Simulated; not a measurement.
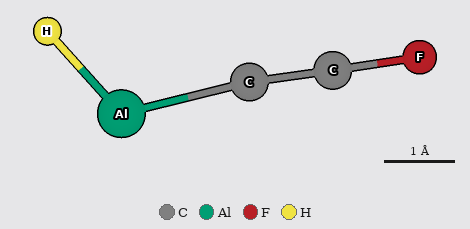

The structure (ball-and-stick view, seen on its broad side). Sticks mark near contacts. Bond lengths as drawn: Al–C 1.90 Å, Al–H 1.60 Å, C–C 1.21 Å and C–F 1.27 Å.

Single-point calculation of C2HAlF

C2HAlF, multiplicity 2, computed with UHF-CCSD(T), frozen core/def2-TZVPP.

The geometry comes from this level: PBE0-D4/def2-TZVP.

### The input
```yaml
crystal:
  periodic: [false, false, false]
  atoms:
    - {symbol: C, position_ang: [0.655461, -1.537870, 1.741554]}
    - {symbol: C, position_ang: [0.378913, -0.723968, 0.887625]}
    - {symbol: Al, position_ang: [-0.216112, 0.444365, -0.488062]}
    - {symbol: F, position_ang: [0.956593, -2.381692, 2.637929]}
    - {symbol: H, position_ang: [0.680482, 1.724836, -0.816543]}
basis:
  gaussian: {orbitals: def2-TZVPP}
magnetization: {spin_polarized: true, initial_magnetization: 1}
correlation: {method: ccsd_t}
scf: {omitted_lower_state_checks: [cluster_reference]}
```

Run on 2 threads of Arm Neoverse V1, 23 GiB of memory available, shared host.

Launch command:
```bash
dft run in.yaml --threads 2 --pin off --events-out ev --progress --plain --max-ram 4352MiB
```

### What the program printed
```
Functional definition: HF
  name "HF"
  cite "Fock, Z. Phys. 61, 126 (1930) doi:10.1007/BF01340294"
  parent pbe
  exchange = exact_x
  correlation = 0
these checks for a lower state are left out or cut short: cluster_reference
942 factors; integrals over basis functions are off by at most 7.7e-4 eV
mean field evaluation 1: about -11361.1956 eV, gradient 2.3e1 eV
mean field evaluation 2: about -11361.2033 eV, gradient 2.3e1 eV
mean field evaluation 4: about -11364.3215 eV, gradient 3.6e0 eV
mean field evaluation 8: about -11364.4742 eV, gradient 2.0e-1 eV
mean field evaluation 16: about -11364.4696 eV, gradient 2.6e-1 eV
mean field -11364.47555685 eV, -417.6367735959 hartree, gradient 6.3e-6 eV, S^2 0.756741; 2 other end points of the search recorded, 0 dependent functions left out
8 core orbitals not correlated: weight in the atoms' cores, before any rotation towards them, 1.000 or more for the frozen orbitals, at most 0.000 for the correlated occupied ones
reference -11364.47555685 eV, -417.6367735959 hartree; 10, 9 occupied and 131, 132 virtual orbitals, 942 factors
second order -16.11920390 eV of doubles, -0.00000000 eV of singles
cycle   1  -15.92285588 eV  change    2.0e-1 eV  update   1.0e-1
cycle   2  -16.38113024 eV  change   -4.6e-1 eV  update   3.5e-2
cycle   3  -16.49702550 eV  change   -1.2e-1 eV  update   1.8e-2
cycle   4  -16.49606434 eV  change    9.6e-4 eV  update   6.0e-3
cycle   5  -16.49418186 eV  change    1.9e-3 eV  update   2.8e-3
cycle   6  -16.49519398 eV  change   -1.0e-3 eV  update   1.1e-3
cycle   7  -16.49533314 eV  change   -1.4e-4 eV  update   5.5e-4
cycle   8  -16.49523850 eV  change    9.5e-5 eV  update   2.2e-4
cycle   9  -16.49527973 eV  change   -4.1e-5 eV  update   9.4e-5
cycle  10  -16.49528634 eV  change   -6.6e-6 eV  update   3.6e-5
cycle  11  -16.49526243 eV  change    2.4e-5 eV  update   1.6e-5
cycle  12  -16.49527421 eV  change   -1.2e-5 eV  update   7.9e-6
```

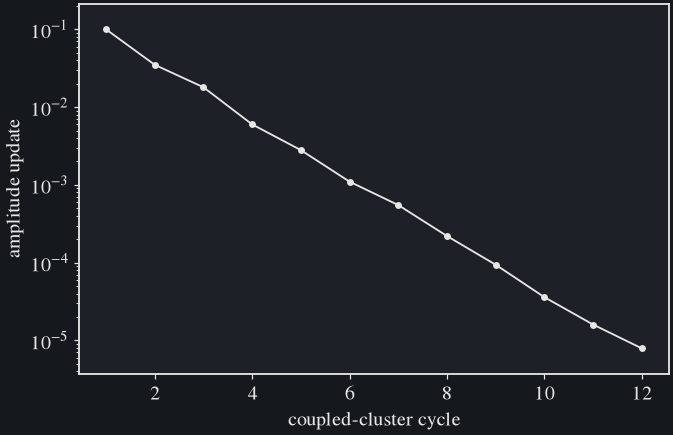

Convergence of the coupled-cluster equations: amplitude update against the coupled-cluster cycle. The residual falls at every step.

```
perturbative correction -0.73803492 eV, -0.0271222829 hartree
Total energy: -11381.70886598 eV, -418.2700860252 hartree
Checks for a lower state left out: cluster_reference
```

### Key numbers

- outcome: converged
- total energy: −11381.7089 eV
- mean-field energy: −11364.4756 eV
- CCSD correlation: −16.4953 eV
- (T) correction: −0.7380 eV
- T1 diagnostic: 0.015
- ⟨S²⟩: 0.757
- SCF solution under orbital rotations: stable
- wall time: 81 s (CPU time 2.7 min)
- peak memory: 2.2 GiB
